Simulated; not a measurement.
**CHSi (doublet): r2SCANh, CAM-B3LYP over a scan of the distance Si1–H3, 6-31G**

How well do these functionals follow the top wave-function level for CHSi (doublet) over a scan of the distance Si1–H3?

Method: 6-31G, all electrons in the functionals; program: unnamed code, Gaussian basis.

The runs, in order: r2SCANh, CAM-B3LYP, at 1.225 Å; 1.331 Å; 1.500 Å; 1.667 Å; 1.817 Å; 2.120 Å; 2.368 Å; 2.730 Å; 3.285 Å; 4.045 Å; 4.998 Å.

24 further runs of the same task are left out: 5 for a known fault of the program, 16 that didn't finish, 3 set aside as unsound or not needed.

### Step 1. The geometry

The geometry derives from a PBE0/def2-TZVP stationary point (not a proven minimum). One bond is set to the value named and the two fragments are kept rigid.

3 atoms, charge 0, spin multiplicity 2.

Atoms are counted from 1 here; the program's logs count them from 0.

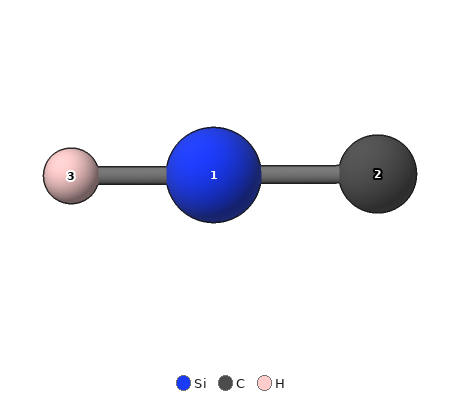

The structure; silicon blue, carbon dark grey, hydrogen pink; atoms are numbered from 1 in the order of the file.

No dispersion term is added.

The geometry shown and the zero of energy belong to the point 1.500 Å. The yardstick, FCI, and other wave-function levels (R restricted, U unrestricted, valence and pair active spaces) come from earlier runs.

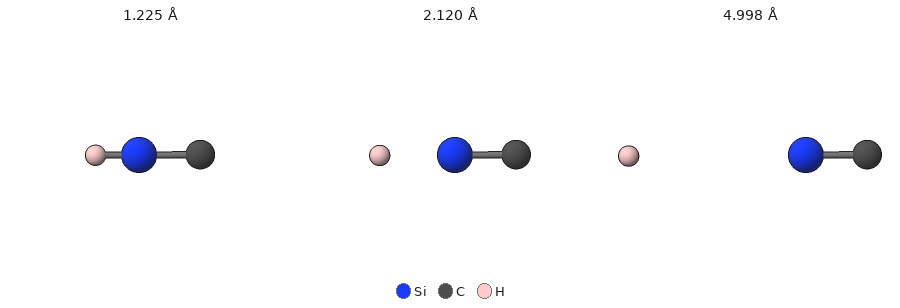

Three points of the scan; sticks are drawn by distance.

### Step 2. r2SCANh, 1.225 Å

Input file in.yaml:

```yaml
crystal:
  periodic: [false, false, false]
  atoms:
    - {symbol: Si, position_ang: [0.000000, 0.000000, 0.167090]}
    - {symbol: C, position_ang: [0.000000, 0.000000, -1.559180]}
    - {symbol: H, position_ang: [0.000000, 0.000000, 1.392090]}
basis:
  gaussian: {orbitals: 6-31G}
magnetization: {spin_polarized: true, initial_magnetization: 1}
hamiltonian: {xc: {name: r2SCANh}}
```

On the command line:

```bash
$ dft run in.yaml --threads 1 --pin off --events-out ev --progress --plain --max-ram 2393MiB
```

The program printed:

```text
Functional definition: r2SCANh
  name "r2SCANh"
  cite "Bursch, Neugebauer, Ehlert & Grimme, J. Chem. Phys. 156, 134105 (2022) doi:10.1063/5.0086040"
  cite "Furness, Kaplan, Ning, Perdew & Sun, J. Phys. Chem. Lett. 11, 8208 (2020) doi:10.1021/acs.jpclett.0c02405"
  cite "Furness, Kaplan, Ning, Perdew & Sun, J. Phys. Chem. Lett. 11, 9248 (2020) doi:10.1021/acs.jpclett.0c03077"
  parent r2scan
  parameter a = 0.1
  parameter k0 = 0.174
  parameter k1 = 0.065
  parameter a1 = 4.9479
  exchange = (1 - a)*r2scan_x(k0 = k0, k1 = k1, a1 = a1) + a*exact_x
  correlation = r2scan_c
299 factors; integrals over basis functions are off by at most 1.1e-4 eV
mean field evaluation 1: about -8914.8167 eV, gradient 2.8e1 eV
mean field evaluation 2: about -8872.4101 eV, gradient 6.3e1 eV
mean field evaluation 4: about -8919.9516 eV, gradient 1.6e0 eV
mean field evaluation 8: about -8920.0028 eV, gradient 1.0e-1 eV
mean field evaluation 16: about -8920.0051 eV, gradient 1.4e-3 eV
mean field evaluation 32: about -8920.0051 eV, gradient 1.2e-5 eV
mean field -8920.00506826 eV, -327.8041400621 hartree, gradient 7.2e-6 eV, S^2 0.753880; 4 other end points of the search recorded, 0 dependent functions left out
reference -8920.00507701 eV, -327.8041403837 hartree; 11, 10 occupied and 13, 14 virtual orbitals, 299 factors
Total energy: -8920.00507701 eV, -327.8041403837 hartree
```

Run time: 2.8 s. Hardware: 1 thread of Arm Neoverse V1, shared host.

From the report: ⟨S²⟩ of the determinant 0.754 (pure doublet: 0.75).

### Step 3. r2SCANh, 1.331 Å

Input file in.yaml:

```yaml
crystal:
  periodic: [false, false, false]
  atoms:
    - {symbol: Si, position_ang: [0.000000, 0.000000, 0.131757]}
    - {symbol: C, position_ang: [0.000000, 0.000000, -1.594513]}
    - {symbol: H, position_ang: [0.000000, 0.000000, 1.462757]}
basis:
  gaussian: {orbitals: 6-31G}
magnetization: {spin_polarized: true, initial_magnetization: 1}
hamiltonian: {xc: {name: r2SCANh}}
```

Same command.

The program printed, shortened:

```text
Functional definition: r2SCANh
  name "r2SCANh"
  cite "Bursch, Neugebauer, Ehlert & Grimme, J. Chem. Phys. 156, 134105 (2022) doi:10.1063/5.0086040"
  cite "Furness, Kaplan, Ning, Perdew & Sun, J. Phys. Chem. Lett. 11, 8208 (2020) doi:10.1021/acs.jpclett.0c02405"
  cite "Furness, Kaplan, Ning, Perdew & Sun, J. Phys. Chem. Lett. 11, 9248 (2020) doi:10.1021/acs.jpclett.0c03077"
  parent r2scan
[...]
299 factors; integrals over basis functions are off by at most 1.4e-4 eV
[...]
mean field -8920.69541287 eV, -327.8295097584 hartree, gradient 1.2e-5 eV, S^2 0.753747; 4 other end points of the search recorded, 0 dependent functions left out
reference -8920.69542154 eV, -327.8295100772 hartree; 11, 10 occupied and 13, 14 virtual orbitals, 299 factors
Total energy: -8920.69542154 eV, -327.8295100772 hartree
```

Wall time 2.8 s (1 thread of Arm Neoverse V1, shared host).

From the report: ⟨S²⟩ of the determinant 0.754 (pure doublet: 0.75).

### Step 4. r2SCANh, 1.500 Å

Input file in.yaml:

```yaml
crystal:
  periodic: [false, false, false]
  atoms:
    - {symbol: Si, position_ang: [0.000000, 0.000000, 0.075579]}
    - {symbol: C, position_ang: [0.000000, 0.000000, -1.650691]}
    - {symbol: H, position_ang: [0.000000, 0.000000, 1.575112]}
basis:
  gaussian: {orbitals: 6-31G}
magnetization: {spin_polarized: true, initial_magnetization: 1}
hamiltonian: {xc: {name: r2SCANh}}
```

Same command.

The program printed, shortened:

```text
Functional definition: r2SCANh
  name "r2SCANh"
  cite "Bursch, Neugebauer, Ehlert & Grimme, J. Chem. Phys. 156, 134105 (2022) doi:10.1063/5.0086040"
  cite "Furness, Kaplan, Ning, Perdew & Sun, J. Phys. Chem. Lett. 11, 8208 (2020) doi:10.1021/acs.jpclett.0c02405"
  cite "Furness, Kaplan, Ning, Perdew & Sun, J. Phys. Chem. Lett. 11, 9248 (2020) doi:10.1021/acs.jpclett.0c03077"
  parent r2scan
[...]
299 factors; integrals over basis functions are off by at most 1.6e-4 eV
[...]
mean field -8921.03396600 eV, -327.8419513565 hartree, gradient 1.2e-5 eV, S^2 0.753508; 4 other end points of the search recorded, 0 dependent functions left out
reference -8921.03397451 eV, -327.8419516692 hartree; 11, 10 occupied and 13, 14 virtual orbitals, 299 factors
Total energy: -8921.03397451 eV, -327.8419516692 hartree
```

Run time: 3 s. Hardware: 1 thread of Arm Neoverse V1, shared host.

From the report: ⟨S²⟩ of the determinant 0.754 (pure doublet: 0.75).

### Step 5. r2SCANh, 1.667 Å

Input file in.yaml:

```yaml
crystal:
  periodic: [false, false, false]
  atoms:
    - {symbol: Si, position_ang: [0.000000, 0.000000, 0.019757]}
    - {symbol: C, position_ang: [0.000000, 0.000000, -1.706513]}
    - {symbol: H, position_ang: [0.000000, 0.000000, 1.686757]}
basis:
  gaussian: {orbitals: 6-31G}
magnetization: {spin_polarized: true, initial_magnetization: 1}
hamiltonian: {xc: {name: r2SCANh}}
```

Same command.

The program printed, shortened:

```text
Functional definition: r2SCANh
  name "r2SCANh"
  cite "Bursch, Neugebauer, Ehlert & Grimme, J. Chem. Phys. 156, 134105 (2022) doi:10.1063/5.0086040"
  cite "Furness, Kaplan, Ning, Perdew & Sun, J. Phys. Chem. Lett. 11, 8208 (2020) doi:10.1021/acs.jpclett.0c02405"
  cite "Furness, Kaplan, Ning, Perdew & Sun, J. Phys. Chem. Lett. 11, 9248 (2020) doi:10.1021/acs.jpclett.0c03077"
  parent r2scan
[...]
299 factors; integrals over basis functions are off by at most 1.6e-4 eV
[...]
mean field -8920.87959162 eV, -327.8362782027 hartree, gradient 1.6e-5 eV, S^2 0.753308; 4 other end points of the search recorded, 0 dependent functions left out
reference -8920.87960000 eV, -327.8362785105 hartree; 11, 10 occupied and 13, 14 virtual orbitals, 299 factors
Total energy: -8920.87960000 eV, -327.8362785105 hartree
```

Run time: 3 s. Hardware: 1 thread of Arm Neoverse V1, shared host.

From the report: ⟨S²⟩ of the determinant 0.753 (pure doublet: 0.75).

From 1.500 Å: +14.9 kJ/mol.

### Step 6. r2SCANh, 1.817 Å

Input file in.yaml:

```yaml
crystal:
  periodic: [false, false, false]
  atoms:
    - {symbol: Si, position_ang: [0.000000, 0.000000, -0.030243]}
    - {symbol: C, position_ang: [0.000000, 0.000000, -1.756513]}
    - {symbol: H, position_ang: [0.000000, 0.000000, 1.786757]}
basis:
  gaussian: {orbitals: 6-31G}
magnetization: {spin_polarized: true, initial_magnetization: 1}
hamiltonian: {xc: {name: r2SCANh}}
```

Same command.

The program printed, shortened:

```text
Functional definition: r2SCANh
  name "r2SCANh"
  cite "Bursch, Neugebauer, Ehlert & Grimme, J. Chem. Phys. 156, 134105 (2022) doi:10.1063/5.0086040"
  cite "Furness, Kaplan, Ning, Perdew & Sun, J. Phys. Chem. Lett. 11, 8208 (2020) doi:10.1021/acs.jpclett.0c02405"
  cite "Furness, Kaplan, Ning, Perdew & Sun, J. Phys. Chem. Lett. 11, 9248 (2020) doi:10.1021/acs.jpclett.0c03077"
  parent r2scan
[...]
299 factors; integrals over basis functions are off by at most 1.4e-4 eV
[...]
mean field -8920.55460504 eV, -327.8243351661 hartree, gradient 1.5e-5 eV, S^2 0.753905; 6 other end points of the search recorded, 0 dependent functions left out
reference -8920.55461331 eV, -327.8243354702 hartree; 11, 10 occupied and 13, 14 virtual orbitals, 299 factors
Total energy: -8920.55461331 eV, -327.8243354702 hartree
```

It took 3.2 s on 1 thread of Arm Neoverse V1, shared host.

From the report: ⟨S²⟩ of the determinant 0.754 (pure doublet: 0.75).

From 1.500 Å: +46.3 kJ/mol.

### Step 7. r2SCANh, 2.120 Å

Input file in.yaml:

```yaml
crystal:
  periodic: [false, false, false]
  atoms:
    - {symbol: Si, position_ang: [0.000000, 0.000000, -0.131243]}
    - {symbol: C, position_ang: [0.000000, 0.000000, -1.857513]}
    - {symbol: H, position_ang: [0.000000, 0.000000, 1.988757]}
basis:
  gaussian: {orbitals: 6-31G}
magnetization: {spin_polarized: true, initial_magnetization: 1}
hamiltonian: {xc: {name: r2SCANh}}
```

Same command.

The program printed, shortened:

```text
Functional definition: r2SCANh
  name "r2SCANh"
  cite "Bursch, Neugebauer, Ehlert & Grimme, J. Chem. Phys. 156, 134105 (2022) doi:10.1063/5.0086040"
  cite "Furness, Kaplan, Ning, Perdew & Sun, J. Phys. Chem. Lett. 11, 8208 (2020) doi:10.1021/acs.jpclett.0c02405"
  cite "Furness, Kaplan, Ning, Perdew & Sun, J. Phys. Chem. Lett. 11, 9248 (2020) doi:10.1021/acs.jpclett.0c03077"
  parent r2scan
[...]
299 factors; integrals over basis functions are off by at most 1.6e-4 eV
[...]
mean field -8919.82083059 eV, -327.7973694523 hartree, gradient 2.2e-5 eV, S^2 1.156932; 6 other end points of the search recorded, 0 dependent functions left out
reference -8919.82083880 eV, -327.7973697542 hartree; 11, 10 occupied and 13, 14 virtual orbitals, 299 factors
Total energy: -8919.82083880 eV, -327.7973697542 hartree
```

Run time: 3.2 s. Hardware: 1 thread of Arm Neoverse V1, shared host.

From the report: ⟨S²⟩ of the determinant 1.157 (pure doublet: 0.75).

From 1.500 Å: +117.0 kJ/mol.

### Step 8. r2SCANh, 2.368 Å

Input file in.yaml:

```yaml
crystal:
  periodic: [false, false, false]
  atoms:
    - {symbol: Si, position_ang: [0.000000, 0.000000, -0.213910]}
    - {symbol: C, position_ang: [0.000000, 0.000000, -1.940180]}
    - {symbol: H, position_ang: [0.000000, 0.000000, 2.154090]}
basis:
  gaussian: {orbitals: 6-31G}
magnetization: {spin_polarized: true, initial_magnetization: 1}
hamiltonian: {xc: {name: r2SCANh}}
```

Launched as before.

The program printed, shortened:

```text
Functional definition: r2SCANh
  name "r2SCANh"
  cite "Bursch, Neugebauer, Ehlert & Grimme, J. Chem. Phys. 156, 134105 (2022) doi:10.1063/5.0086040"
  cite "Furness, Kaplan, Ning, Perdew & Sun, J. Phys. Chem. Lett. 11, 8208 (2020) doi:10.1021/acs.jpclett.0c02405"
  cite "Furness, Kaplan, Ning, Perdew & Sun, J. Phys. Chem. Lett. 11, 9248 (2020) doi:10.1021/acs.jpclett.0c03077"
  parent r2scan
[...]
299 factors; integrals over basis functions are off by at most 1.2e-4 eV
[...]
mean field -8919.51111109 eV, -327.7859874708 hartree, gradient 2.7e-5 eV, S^2 1.521088; 9 other end points of the search recorded, 0 dependent functions left out
reference -8919.51111929 eV, -327.7859877720 hartree; 11, 10 occupied and 13, 14 virtual orbitals, 299 factors
Total energy: -8919.51111929 eV, -327.7859877720 hartree
```

It took 5.5 s on 1 thread of Arm Neoverse V1, shared host.

From the report: ⟨S²⟩ of the determinant 1.521 (pure doublet: 0.75). The determinant is far from a pure spin state, so its energy mixes those of several spin states (harmless only where they are near-degenerate, as at dissociation).

From 1.500 Å: +146.9 kJ/mol.

### Step 9. r2SCANh, 2.730 Å

Input file in.yaml:

```yaml
crystal:
  periodic: [false, false, false]
  atoms:
    - {symbol: Si, position_ang: [0.000000, 0.000000, -0.334577]}
    - {symbol: C, position_ang: [0.000000, 0.000000, -2.060847]}
    - {symbol: H, position_ang: [0.000000, 0.000000, 2.395423]}
basis:
  gaussian: {orbitals: 6-31G}
magnetization: {spin_polarized: true, initial_magnetization: 1}
hamiltonian: {xc: {name: r2SCANh}}
```

Same command.

The program printed, shortened:

```text
Functional definition: r2SCANh
  name "r2SCANh"
  cite "Bursch, Neugebauer, Ehlert & Grimme, J. Chem. Phys. 156, 134105 (2022) doi:10.1063/5.0086040"
  cite "Furness, Kaplan, Ning, Perdew & Sun, J. Phys. Chem. Lett. 11, 8208 (2020) doi:10.1021/acs.jpclett.0c02405"
  cite "Furness, Kaplan, Ning, Perdew & Sun, J. Phys. Chem. Lett. 11, 9248 (2020) doi:10.1021/acs.jpclett.0c03077"
  parent r2scan
[...]
299 factors; integrals over basis functions are off by at most 9.4e-5 eV
[...]
mean field -8919.28711573 eV, -327.7777557930 hartree, gradient 4.0e-5 eV, S^2 1.720211; 11 other end points of the search recorded, 0 dependent functions left out
reference -8919.28712404 eV, -327.7777560985 hartree; 11, 10 occupied and 13, 14 virtual orbitals, 299 factors
Total energy: -8919.28712404 eV, -327.7777560985 hartree
```

Run time: 9.5 s. Hardware: 1 thread of Arm Neoverse V1, shared host.

From the report: ⟨S²⟩ of the determinant 1.720 (pure doublet: 0.75). The determinant is far from a pure spin state, so its energy mixes those of several spin states (harmless only where they are near-degenerate, as at dissociation).

From 1.500 Å: +168.5 kJ/mol.

### Step 10. r2SCANh, 3.285 Å

Input file in.yaml:

```yaml
crystal:
  periodic: [false, false, false]
  atoms:
    - {symbol: Si, position_ang: [0.000000, 0.000000, -0.519577]}
    - {symbol: C, position_ang: [0.000000, 0.000000, -2.245847]}
    - {symbol: H, position_ang: [0.000000, 0.000000, 2.765423]}
basis:
  gaussian: {orbitals: 6-31G}
magnetization: {spin_polarized: true, initial_magnetization: 1}
hamiltonian: {xc: {name: r2SCANh}}
```

Same command.

The program printed, shortened:

```text
Functional definition: r2SCANh
  name "r2SCANh"
  cite "Bursch, Neugebauer, Ehlert & Grimme, J. Chem. Phys. 156, 134105 (2022) doi:10.1063/5.0086040"
  cite "Furness, Kaplan, Ning, Perdew & Sun, J. Phys. Chem. Lett. 11, 8208 (2020) doi:10.1021/acs.jpclett.0c02405"
  cite "Furness, Kaplan, Ning, Perdew & Sun, J. Phys. Chem. Lett. 11, 9248 (2020) doi:10.1021/acs.jpclett.0c03077"
  parent r2scan
[...]
299 factors; integrals over basis functions are off by at most 1.6e-4 eV
[...]
mean field -8919.15696418 eV, -327.7729728118 hartree, gradient 2.7e-6 eV, S^2 1.814097; 19 other end points of the search recorded, 0 dependent functions left out
reference -8919.15697268 eV, -327.7729731243 hartree; 11, 10 occupied and 13, 14 virtual orbitals, 299 factors
Total energy: -8919.15697268 eV, -327.7729731243 hartree
```

Run time: 17 s. Hardware: 1 thread of Arm Neoverse V1, shared host.

From the report: ⟨S²⟩ of the determinant 1.814 (pure doublet: 0.75). The determinant is far from a pure spin state, so its energy mixes those of several spin states (harmless only where they are near-degenerate, as at dissociation).

From 1.500 Å: +181.1 kJ/mol.

### Step 11. r2SCANh, 4.045 Å

Input file in.yaml:

```yaml
crystal:
  periodic: [false, false, false]
  atoms:
    - {symbol: Si, position_ang: [0.000000, 0.000000, 0.772910]}
    - {symbol: C, position_ang: [0.000000, 0.000000, 2.499180]}
    - {symbol: H, position_ang: [0.000000, 0.000000, -3.272090]}
basis:
  gaussian: {orbitals: 6-31G}
magnetization: {spin_polarized: true, initial_magnetization: 1}
hamiltonian: {xc: {name: r2SCANh}}
```

The command is unchanged.

The program printed, shortened:

```text
Functional definition: r2SCANh
  name "r2SCANh"
  cite "Bursch, Neugebauer, Ehlert & Grimme, J. Chem. Phys. 156, 134105 (2022) doi:10.1063/5.0086040"
  cite "Furness, Kaplan, Ning, Perdew & Sun, J. Phys. Chem. Lett. 11, 8208 (2020) doi:10.1021/acs.jpclett.0c02405"
  cite "Furness, Kaplan, Ning, Perdew & Sun, J. Phys. Chem. Lett. 11, 9248 (2020) doi:10.1021/acs.jpclett.0c03077"
  parent r2scan
[...]
300 factors; integrals over basis functions are off by at most 9.5e-5 eV
[...]
mean field -8919.10864473 eV, -327.7711971049 hartree, gradient 1.8e-6 eV, S^2 1.836406; 15 other end points of the search recorded, 0 dependent functions left out
reference -8919.10865378 eV, -327.7711974374 hartree; 11, 10 occupied and 13, 14 virtual orbitals, 300 factors
Total energy: -8919.10865378 eV, -327.7711974374 hartree
```

Run time: 14 s. Hardware: 1 thread of Arm Neoverse V1, shared host.

From the report: ⟨S²⟩ of the determinant 1.836 (pure doublet: 0.75). The determinant is far from a pure spin state, so its energy mixes those of several spin states (harmless only where they are near-degenerate, as at dissociation).

From 1.500 Å: +185.8 kJ/mol.

### Step 12. r2SCANh, 4.998 Å

Input file in.yaml:

```yaml
crystal:
  periodic: [false, false, false]
  atoms:
    - {symbol: Si, position_ang: [0.000000, 0.000000, -1.090577]}
    - {symbol: C, position_ang: [0.000000, 0.000000, -2.816847]}
    - {symbol: H, position_ang: [0.000000, 0.000000, 3.907423]}
basis:
  gaussian: {orbitals: 6-31G}
magnetization: {spin_polarized: true, initial_magnetization: 1}
hamiltonian: {xc: {name: r2SCANh}}
```

Same command.

The program printed, shortened:

```text
Functional definition: r2SCANh
  name "r2SCANh"
  cite "Bursch, Neugebauer, Ehlert & Grimme, J. Chem. Phys. 156, 134105 (2022) doi:10.1063/5.0086040"
  cite "Furness, Kaplan, Ning, Perdew & Sun, J. Phys. Chem. Lett. 11, 8208 (2020) doi:10.1021/acs.jpclett.0c02405"
  cite "Furness, Kaplan, Ning, Perdew & Sun, J. Phys. Chem. Lett. 11, 9248 (2020) doi:10.1021/acs.jpclett.0c03077"
  parent r2scan
[...]
299 factors; integrals over basis functions are off by at most 2.1e-4 eV
[...]
mean field -8919.09446757 eV, -327.7706761038 hartree, gradient 1.9e-6 eV, S^2 1.838382; 23 other end points of the search recorded, 0 dependent functions left out
reference -8919.09447719 eV, -327.7706764573 hartree; 11, 10 occupied and 13, 14 virtual orbitals, 299 factors
Total energy: -8919.09447719 eV, -327.7706764573 hartree
```

It took 16 s on 1 thread of Arm Neoverse V1, shared host.

From the report: ⟨S²⟩ of the determinant 1.838 (pure doublet: 0.75). The determinant is far from a pure spin state, so its energy mixes those of several spin states (harmless only where they are near-degenerate, as at dissociation).

From 1.500 Å: +187.1 kJ/mol.

### Step 13. CAM-B3LYP, 1.225 Å

Input file in.yaml:

```yaml
crystal:
  periodic: [false, false, false]
  atoms:
    - {symbol: Si, position_ang: [0.000000, 0.000000, 0.167090]}
    - {symbol: C, position_ang: [0.000000, 0.000000, -1.559180]}
    - {symbol: H, position_ang: [0.000000, 0.000000, 1.392090]}
basis:
  gaussian: {orbitals: 6-31G}
magnetization: {spin_polarized: true, initial_magnetization: 1}
hamiltonian: {xc: {name: CAM-B3LYP}}
```

Launched as before.

The program printed, shortened:

```text
Functional definition: CAM-B3LYP
  name "CAM-B3LYP"
  cite "Yanai, Tew & Handy, Chem. Phys. Lett. 393, 51 (2004) doi:10.1016/j.cplett.2004.06.011"
  cite "Iikura, Tsuneda, Yanai & Hirao, J. Chem. Phys. 115, 3540 (2001) doi:10.1063/1.1383587"
  cite "Becke, Phys. Rev. A 38, 3098 (1988) doi:10.1103/PhysRevA.38.3098"
  cite "Lee, Yang & Parr, Phys. Rev. B 37, 785 (1988) doi:10.1103/PhysRevB.37.785"
  cite "Vosko, Wilk & Nusair, Can. J. Phys. 58, 1200 (1980) doi:10.1139/p80-159"
[...]
  # Exact exchange under (alpha + beta erf(omega r))/r, Becke's under what is left of 1/r.
[...]
299 factors; integrals over basis functions are off by at most 1.1e-4 eV
126 factors; integrals over basis functions are off by at most 4.9e-6 eV
[...]
mean field -8920.71715337 eV, -327.8303087070 hartree, gradient 4.7e-6 eV, S^2 0.751921; 3 other end points of the search recorded, 0 dependent functions left out
reference -8920.71724261 eV, -327.8303119867 hartree; 11, 10 occupied and 13, 14 virtual orbitals, 299 factors
Total energy: -8920.71724261 eV, -327.8303119867 hartree
```

Wall time 1.4 s (1 thread of Arm Neoverse V1, shared host).

From the report: ⟨S²⟩ of the determinant 0.752 (pure doublet: 0.75).

### Step 14. CAM-B3LYP, 1.331 Å

Input file in.yaml:

```yaml
crystal:
  periodic: [false, false, false]
  atoms:
    - {symbol: Si, position_ang: [0.000000, 0.000000, 0.131757]}
    - {symbol: C, position_ang: [0.000000, 0.000000, -1.594513]}
    - {symbol: H, position_ang: [0.000000, 0.000000, 1.462757]}
basis:
  gaussian: {orbitals: 6-31G}
magnetization: {spin_polarized: true, initial_magnetization: 1}
hamiltonian: {xc: {name: CAM-B3LYP}}
```

Launched as before.

The program printed, shortened:

```text
Functional definition: CAM-B3LYP
  name "CAM-B3LYP"
  cite "Yanai, Tew & Handy, Chem. Phys. Lett. 393, 51 (2004) doi:10.1016/j.cplett.2004.06.011"
  cite "Iikura, Tsuneda, Yanai & Hirao, J. Chem. Phys. 115, 3540 (2001) doi:10.1063/1.1383587"
  cite "Becke, Phys. Rev. A 38, 3098 (1988) doi:10.1103/PhysRevA.38.3098"
  cite "Lee, Yang & Parr, Phys. Rev. B 37, 785 (1988) doi:10.1103/PhysRevB.37.785"
  cite "Vosko, Wilk & Nusair, Can. J. Phys. 58, 1200 (1980) doi:10.1139/p80-159"
[...]
  # Exact exchange under (alpha + beta erf(omega r))/r, Becke's under what is left of 1/r.
[...]
299 factors; integrals over basis functions are off by at most 1.4e-4 eV
126 factors; integrals over basis functions are off by at most 5.2e-6 eV
[...]
mean field -8921.38472416 eV, -327.8548414810 hartree, gradient 2.1e-5 eV, S^2 0.752198; 3 other end points of the search recorded, 0 dependent functions left out
reference -8921.38481397 eV, -327.8548447816 hartree; 11, 10 occupied and 13, 14 virtual orbitals, 299 factors
Total energy: -8921.38481397 eV, -327.8548447816 hartree
```

It took 1.4 s on 1 thread of Arm Neoverse V1, shared host.

From the report: ⟨S²⟩ of the determinant 0.752 (pure doublet: 0.75).

(Continued in part 2 of 2.)
